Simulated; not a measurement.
# H_Al in AlH3 (R-3c), charge −1, part 2 of 2

How does the lattice of AlH3 (R-3c) respond to H_Al at charge −1, and which states lie at the filling edge? The model is a cell of 64 host atoms with 1 Al taken out and 1 H put in.

Plane-wave PAW DFT, LDA; relaxation and single points of a defect supercell at fixed charge in a uniform background.

So far: The starting structure; Geometry, LDA.

**2. Geometry, LDA (continued)**

Level of this step: plane-wave PAW DFT, LDA; relaxation of all atoms of a defect supercell at fixed charge in a uniform background.

The steps of the relaxation:

```csv
step,energy less that of the first step (eV),largest force component (eV/Å)
1,0.0000,0.6994
2,-0.6453,0.5515
3,-0.9241,1.0777
4,-1.3276,1.2539
5,-1.7047,1.1271
6,-2.0312,0.7627
7,-2.2663,0.4731
8,-2.4292,0.1953
9,-2.5190,0.2128
10,-2.5800,0.1684
11,-2.6714,0.3359
12,-2.8035,0.5189
13,-2.8979,0.6495
14,-3.0316,0.2451
15,-3.0512,0.2839
16,-3.0452,0.1704
17,-3.0715,0.0832
18,-3.0717,0.0607
19,-3.0742,0.0175
20,-3.0745,0.0160
```

Relaxation step 16 was tried and not accepted.

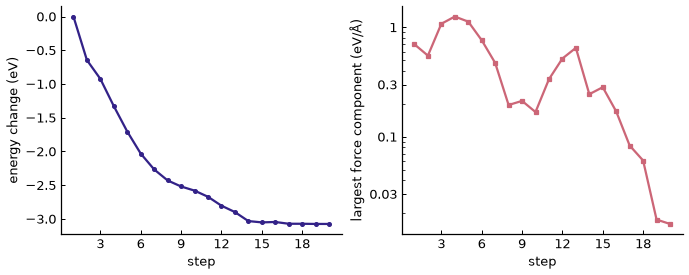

Energy and largest force along the relaxation.

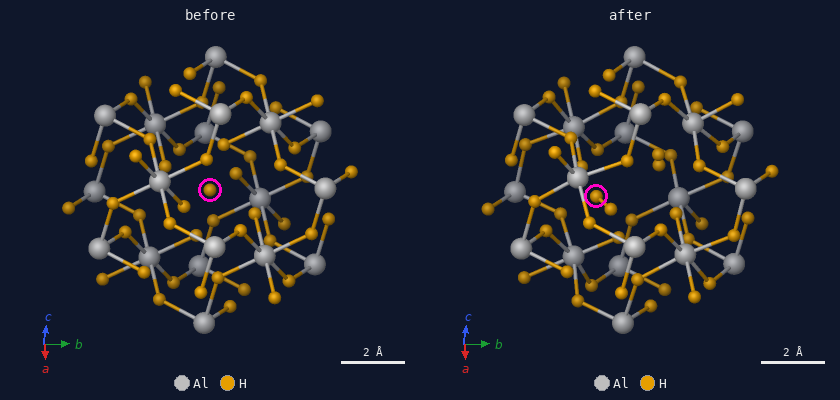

Before and after: the atoms that start within 5 Å of the centre. H58, which moves most, is ringed if it is among them.

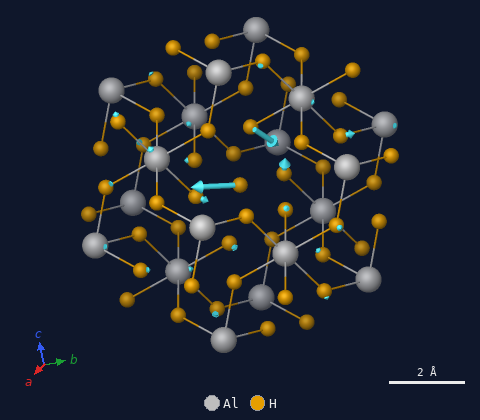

Displacements in the relaxation from the typed sites near the centre, scaled, the mean shift taken out; the longest in the cell stands for 1.41 Å.

The atoms that moved most (Å, from the sites as typed, ahead of the random displacement, the mean shift of all atoms taken out):

```csv
atom,dx,dy,dz,length
H58,1.291,-0.378,0.429,1.412
H28,-0.614,0.602,-0.809,1.181
H23,-0.090,-0.239,0.355,0.438
H27,-0.227,0.072,0.118,0.265
H43,-0.146,0.170,0.075,0.237
Al41,0.042,-0.146,0.092,0.177
H35,0.055,0.070,-0.134,0.160
H38,-0.074,0.110,-0.082,0.156
```

The largest force component ends at 0.0160 eV/Å, within the tolerance of 0.02 eV/Å. The energy fell by 3.07 eV, counted from the randomly displaced start.

Neighbours of H58 at the end:

```csv
atom,distance (Å)
H43,0.806
H13,1.752
Al41,2.102
H39,2.128
H48,2.199
H38,2.337
H44,2.391
H56,2.635
H46,2.657
H28,2.664
```

Among the atoms that came to bonding distance: H43–H58 0.81 Å (from 1.71); H23–H28 0.89 Å (from 2.41).

**3. Single point on the relaxed structure**

Defect states can disperse in a cell of this size, so the energy is taken again at a 2×2×2 shifted mesh, on the relaxed structure. This run also reports how far each state near the gap is spread, and the spin density at the nuclei.

The sampling is now a 2×2×2 shifted mesh.

Contents of qm1_M1.point/input.yaml:

```yaml
crystal:
  checkpoint: "../qm1_M1.relax_smeared.run"
  host: checkpoint
total_charge: -1
basis:
  ecutwfc: 420
  xc_grid: 2
hamiltonian:
  xc: lda
kpoints:
  mp_grid: { grid: [2, 2, 2], shift: [0.5, 0.5, 0.5] }
magnetization:
  spin_polarized: true
  initial_magnetization: 1
  spin_locking: { lock_magnetization: hard }
scf:
  occupations: { method: fermi_dirac, width: 0.01 }
  max_iter: 60
output:
  forces: true
  eigenvalues: true
  charged_corrections:
    epsilon: [5.15, 5.15, 5.35]
    static_epsilon: [11.67, 11.67, 14.54]
    defect_position: [0.5, 0.5, 0.5]
  eigenstates: { localisation: true }
  populations: true
  efg: {}
  band_densities: [{ bands: [v1, v1] }, { bands: [c1, c1] }]
  write_density: true
  write_potential: true
  volumetric_format: npy
  elf: true
checkpoint:
  write: "../qm1_M1.point.run"
  compress: false
  write_wavefunctions: false
  write_every: 100000
```

Run with:

```sh
> dft run input.yaml --threads 2 --pin off --max-ram 3768MiB --backend cpu --events-out ev --progress --plain --runs-dir out
```

Numbers of over 12 decimals in the logs are rounded to 6 here.

What it wrote:

```text
[...]
crystal.checkpoint: the structure is that of <dir>, a `relax` run, at its step 20: its result, under lda at a charge of -1 e; 64 atoms read, 0 with a starting moment; no density is read with it (checkpoint.read); crystal.structure_sha256 for this input is
[...]
Crystal: 64 atoms, lattice volume = 497.759 Å³
Basis set: ecut = 420 eV, 9777 PW (Γ), exchange–correlation on 128×128×128 points (8 copies of the dense FFT grid, shifted against one another)
Bands: 112, of which v1, the nominal top of the filled ones, is band 48 counted from 1 (47 counted from 0)
Symmetry: 1 space group operations
[...]
k-points: 4 of 8 (time reversal used)
[...]
Starting moments: Σ|m| = 1 μB on 64 of 64 sites
[...]
SCF iter   1: F=—  HF=-8462.248353 eV  |F-HF|=—  |Δ(HF+E_count)|=         —  Δρ=4.20e-2 (↑4.08e-2 ↓4.20e-2)  dr2=2.60e1  dr2_m=4.49e-2  M=1.000 μB ∫|m|=1.001 μB  β_m=0.30  ethr=3.10e-3  ⟨swp⟩=5.8  Hψ=4077  notcnv=0  defer=328
[...]
SCF iter   8: F=-8452.670369 eV  HF=-8452.670369 eV  |F-HF|=9.09e-9  |Δ(HF+E_count)|=   6.97e-9  Δρ=6.24e-7 (↑6.24e-7 ↓6.15e-7)  dr2=1.57e-8  dr2_m=1.45e-10  M=1.000 μB ∫|m|=1.012 μB  ethr=1.05e-10  ⟨swp⟩=19.6  Hψ=8105  notcnv=0
SCF 1 converged in 8 iterations: F = -8452.670369 eV  dr2 = 1.57e-8
[...]
SCF converged after 8 iterations
Stability checked in part: among states of this total moment the steps that led to this state did not find it unstable. No probe was made; neither looks for a lower state of another moment (fixed_total_moment; see scf.lower_state_search)
Magnetization: 1.0000 μB (48.0000 up, 47.0000 down)
Absolute magnetization: 1.0156 μB (∫|ρ↑−ρ↓|, with the PAW one-centre terms)
[...]
Per-site moments (μB) at R_I (Å): [(0.00110554, 0.709278), (0.000338229, 0.705132), (0.000411108, 0.712705), [... 61 left out ...]
Free energy (F): -8452.670369 eV
[...]
Internal energy: -8452.670369 eV  (E = F + TS)
E sigma→0 (E₀):  -8452.670369 eV
Fermi energy:    3.834618 (↑ 4.077171, ↓ 2.999579) eV
[...]
--- Forces (eV/Å), atoms counted from 1 ---
  atom   1  Al     0.02263203     0.01593898    -0.06417865
  atom   2  Al     0.04076193    -0.00542387    -0.03050678
  [... 10 atoms left out ...]
  atom  13  H     -0.08643221     0.07050813     0.05495265
  [... 7 atoms left out ...]
  atom  21  H     -0.08227653     0.02970720     0.00957619
  [... 1 atom left out ...]
  atom  23  H      0.08293583     0.10669792    -0.05206222
  [... 4 atoms left out ...]
  atom  28  H      0.10621170     0.00125779     0.04379264
  [... 9 atoms left out ...]
  atom  38  H     -0.03614889    -0.08436067     0.13247933
  atom  39  H      0.04556765     0.08439381    -0.02621770
  [... 3 atoms left out ...]
  atom  43  H     -0.03904161    -0.04567103    -0.00695544
  [... 4 atoms left out ...]
  atom  48  H      0.08175188    -0.01331780    -0.05201484
  [... 7 atoms left out ...]
  atom  56  H      0.02394760    -0.06240473    -0.12935549
  [... 1 atom left out ...]
  atom  58  H     -0.08613797     0.01244229     0.07448295
  [... 6 atoms left out ...]
  max |Σ_I F_I| component: 2.41e-5 eV/Å
--- PAW observables at the nuclei: V_zz in 10²¹ V/m², potentials from the cell's mean, atoms counted from 1 ---
  [... 24 lines on atoms farther from the defect left out ...]
  atom  13  H  V_zz =    +0.951572   η = 0.0134   by run symmetry: allowed
            electrostatic potential = -39.532276 V   contact ρ = 2.765874 e/Å³   contact ρ_s (e/Å³): all electrons +0.001768, valence +0.001778
  [... 14 lines on atoms farther from the defect left out ...]
  atom  21  H  V_zz =    +1.142558   η = 0.2251   by run symmetry: allowed
[...]
atom  23  H  V_zz =    +1.635679   η = 0.0468   by run symmetry: allowed
[...]
atom  28  H  V_zz =    +1.479148   η = 0.0909   by run symmetry: allowed
[...]
atom  38  H  V_zz =    +0.919054   η = 0.0315   by run symmetry: allowed
[...]
atom  39  H  V_zz =    +1.108276   η = 0.2015   by run symmetry: allowed
[...]
atom  43  H  V_zz =    +2.264324   η = 0.1602   by run symmetry: allowed
[...]
atom  48  H  V_zz =    +1.072429   η = 0.2634   by run symmetry: allowed
[...]
atom  56  H  V_zz =    +0.952561   η = 0.0247   by run symmetry: allowed
[...]
atom  58  H  V_zz =    +2.102164   η = 0.1155   by run symmetry: allowed
[...]
F Makov-Payne    = n/a  (the rows are of the electrons' constant alone; dft place-levels tells what screens the charge)
[...]
--- Band table (eV; the first three rows and the last of 8) ---
[...]
[... further k-points left out ...]
--- Löwdin populations: 64 sites ---
  site symbol       q [e]    m [muB]
     0     Al      2.4049     0.0069
     1     Al      2.3981     0.0035
  [... 10 atoms left out ...]
    12      H      1.2279     0.0012
  [... 7 atoms left out ...]
    20      H      1.1760     0.0081
  [... 1 atom left out ...]
    22      H      1.0329     0.0865
  [... 4 atoms left out ...]
    27      H      0.9968     0.1253
  [... 9 atoms left out ...]
    37      H      1.2079     0.0050
    38      H      1.1941     0.0049
  [... 3 atoms left out ...]
    42      H      0.9535     0.0006
  [... 4 atoms left out ...]
    47      H      1.1899     0.0004
  [... 7 atoms left out ...]
    55      H      1.2221     0.0033
  [... 1 atom left out ...]
    57      H      0.8965     0.0008
  [... 6 atoms left out ...]
  spilling = 0.009405 (of n_electrons = 95.000000)
--- Band densities, each state counted as filled ---
  window                                       electrons  max residual (eV)  cut levels
  bands: [v1, v1]                    1.000000 + 1.000000             1.8e-4           0
  bands: [c1, c1]                    1.000000 + 1.000000             2.0e-4           0
```

It took 52 s on 2 threads of Arm Neoverse V2, shared host; peak memory 1.1 GiB.

Reading the cycles: dr2 is the Hartree energy of the density residual (eV), the measure of convergence; HF is the Harris–Foulkes estimate of the energy, which meets the free energy F at convergence.

Under LDA at a 2×2×2 shifted mesh the largest force component on this structure is 0.13 eV/Å, so it isn't at rest in these settings.

States next to the filling edge at the first k-point, on the run's own zero (eigenstates.tsv). The participation number counts the atoms that a state is spread over, of 64; bands count from 0.

```csv
spin,band,energy (eV),occupation,participation,largest share on,share
down,41,0.864,1.00,34.1,H27,0.06
down,42,0.918,1.00,29.1,H5,0.09
down,43,1.006,1.00,22.5,H52,0.07
down,44,1.255,1.00,18.1,H13,0.16
down,45,1.523,1.00,11.8,H56,0.21
down,46,1.756,1.00,10.1,H38,0.24
down,47,3.993,0.00,18.3,H28,0.14
down,48,4.545,0.00,45.9,Al2,0.06
down,49,4.876,0.00,55.5,Al41,0.03
down,50,5.056,0.00,56.3,Al1,0.04
down,51,5.153,0.00,58.8,Al50,0.03
up,42,0.896,1.00,28.6,H5,0.09
up,43,0.991,1.00,22.4,H52,0.07
up,44,1.226,1.00,18.3,H13,0.15
up,45,1.502,1.00,11.7,H56,0.21
up,46,1.733,1.00,10.3,H38,0.24
up,47,3.531,1.00,14.0,H28,0.17
up,48,4.478,0.00,45.6,Al2,0.06
up,49,4.811,0.00,54.9,Al41,0.04
up,50,5.018,0.00,57.1,Al1,0.03
up,51,5.114,0.00,58.4,Al26,0.03
up,52,5.740,0.00,57.2,Al41,0.03
```

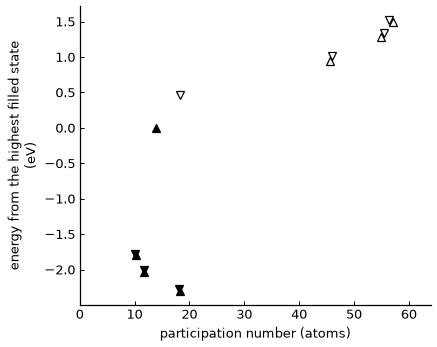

States next to the filling edge at the first k-point: energy against spread. Filled marks are occupied, open marks empty; triangles up and down are the spins.

Under LDA at the first k-point of a 2×2×2 shifted mesh, the highest filled state is spin up, spread over 14 of 64 atoms, and the lowest empty one, 0.46 eV above it, is spin down, spread over 18 of 64 atoms.

Valence electrons by atom (Löwdin), nearest atoms first, with the excess over far atoms of the same element, which can also hold differences between inequivalent host sites (the log counts sites from 0):

```csv
atom,distance from the centre (Å),electrons,excess
H58,1.41,0.896,-0.299
H28,1.49,0.997,-0.199
H23,1.64,1.033,-0.162
H43,1.65,0.953,-0.242
H56,1.79,1.222,0.027
H13,1.80,1.228,0.033
H38,1.81,1.208,0.013
H21,2.93,1.176,-0.019
```

The atoms' spheres hold 0.24 of the 1 μB, none over 0.03 μB.

Contact couplings A = (2/3) μ0 ge μB gN μN ρs / (2S h), for each element's most abundant magnetic isotope:

```csv
atom,isotope,distance from the centre (Å),contact spin density (e/Å³),A (MHz)
Al25,27Al,3.18,1.89,326.5
Al17,27Al,3.08,1.79,309.8
H28,1H,1.49,0.241,159.6
H23,1H,1.64,0.145,95.9
Al50,27Al,4.61,0.348,60.1
H22,1H,3.93,0.0689,45.7
H32,1H,3.84,0.0638,42.3
Al18,27Al,4.29,0.226,39.1
Al34,27Al,4.27,0.215,37.1
Al57,27Al,5.32,0.177,30.6
```

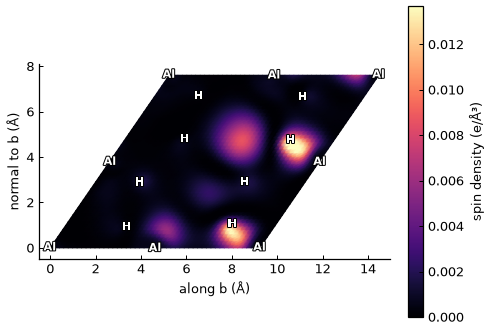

Spin density in the bc plane at fractional x = 0.500, through the centre, with atoms of H and Al within 0.45 Å of it.

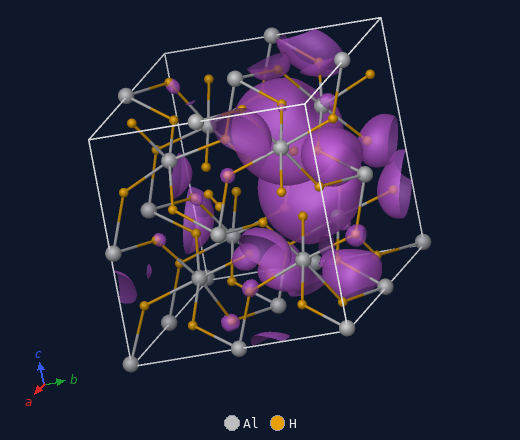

Surface of spin density = 0.0045 e/Å³, which holds about 70 % of the integral of its size. Bonds to atoms that aren't drawn are left out.

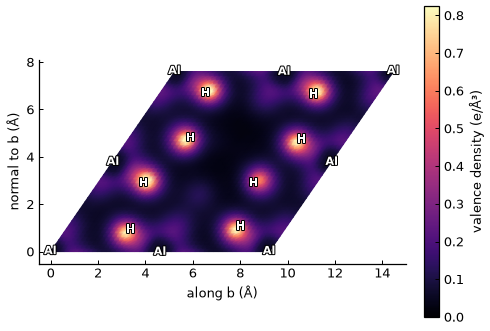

Valence density in the bc plane at fractional x = 0.500, through the centre, with atoms of H and Al within 0.45 Å of it. It is the smooth field of the valence electrons, not physical close to the nuclei.

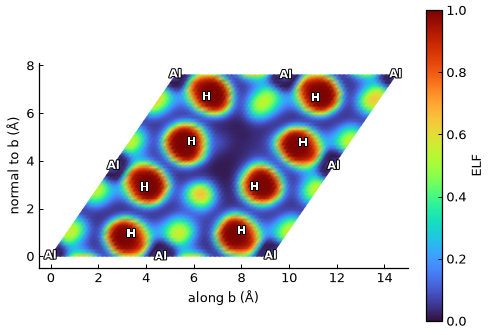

ELF in the bc plane at fractional x = 0.500, through the centre, with atoms of H and Al within 0.45 Å of it. It is the smooth field of the valence electrons, not physical close to the nuclei.

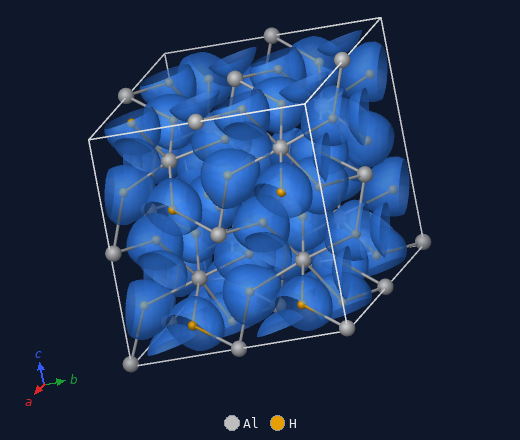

Surface of ELF = 0.85. Bonds to atoms that aren't drawn are left out.

From the caveats of place-levels on the LDA run of this state at a 2×2×2 shifted mesh, each cut to its opening words:

- charge −1 (1 μB): how wide its charge is, is not read beside other atoms or cores, and a band state would take no correction
- charge −1 (1 μB): a band-filling correction moves a carrier to the host's band edge, which changes its energy by -0.087 eV
- charge −1 (1 μB): the host's ions (past the first shell or, of a walk that freed a part, those that it held) aren't shown at rest: they stand up to 0.269 Å off their sites, 0.52 [...]
- charge −1 (1 μB): its sublattices stand up to 0.0303 Å off the host's, which by the two runs' forces adds about +0.02 eV to its energy against the host's, and moves the band [...]

**4. Outcome**

```json
{"charge": "−1", "total moment": "1.00 μB, locked in the input", "energy gained in the first finished relaxation of this state as set up": "3.07 eV, from the randomly displaced start", "largest displacement from the ideal sites": "1.41 Å", "neighbours of H58": "H 0.81, H 1.75, Al 2.10, H 2.13, H 2.20, H 2.34, H 2.39 Å", "move of H58 off its site": "1.41 Å", "highest filled state at the first k-point": "spin up, spread over 14 of 64 atoms", "lowest empty state at the first k-point": "0.46 eV above it, spin down, spread over 18 of 64 atoms"}
```

At charge −1 the cell relaxes by 3.07 eV from its start (a figure that depends in part on that start) in its first finished relaxation; after the last one (LDA) atoms stand up to 1.41 Å from the ideal sites; at the first k-point the highest filled state is spread over 14 of 64 atoms and the lowest empty one lies 0.46 eV above it. place-levels (LDA) holds charge −1 at 1 μB, and puts (0/−1) at 3.27 eV (with band filling) (no change of the lowest state) and (−1/−2) at 1.89 eV (with band filling) (no change of the lowest state) above the valence top, with a gap of 2.28 eV. The energy fell by 3.074 eV from the randomly displaced start; against the sites as typed, H58 ends farthest off, by 1.41 Å, once the mean shift is taken out. H58 ends 1.41 Å from where it was put, so the defect's name tells the start alone. Under LDA at a 2×2×2 shifted mesh, the place-levels run that reads this state adds a band-filling term of -0.09 eV, which it does where it finds carriers beyond a band edge of the host. Under LDA the spin or a carrier reads as spread out; as far as it is, those hyperfine couplings shrink as the cell grows and aren't those of a centre alone. Fixed occupations did not converge here, and a width of 0.01 eV did. Keep in mind: the images are only 8.6 Å apart; LDA makes the gap too small and tends to spread out bound carriers; force components of up to 0.13 eV/Å remain in a run at the final settings.

[Logs are printed without paths, hosts, clocks, repeated set-up lines and the standing remarks that a program may print on its own settings, such as how far it seeks lower states.]

[Hosts, paths, dates, database ids (printed as entryN), source tags and the programs' standing remarks are cut or masked in the printed files.]

[A defect's name tells the site on which it was built; relaxed atoms can leave that site.]

[For some hosts the program warned that the k-mesh of the response run may be too coarse for force constants and the static dielectric constant; such warnings are not shown here.]
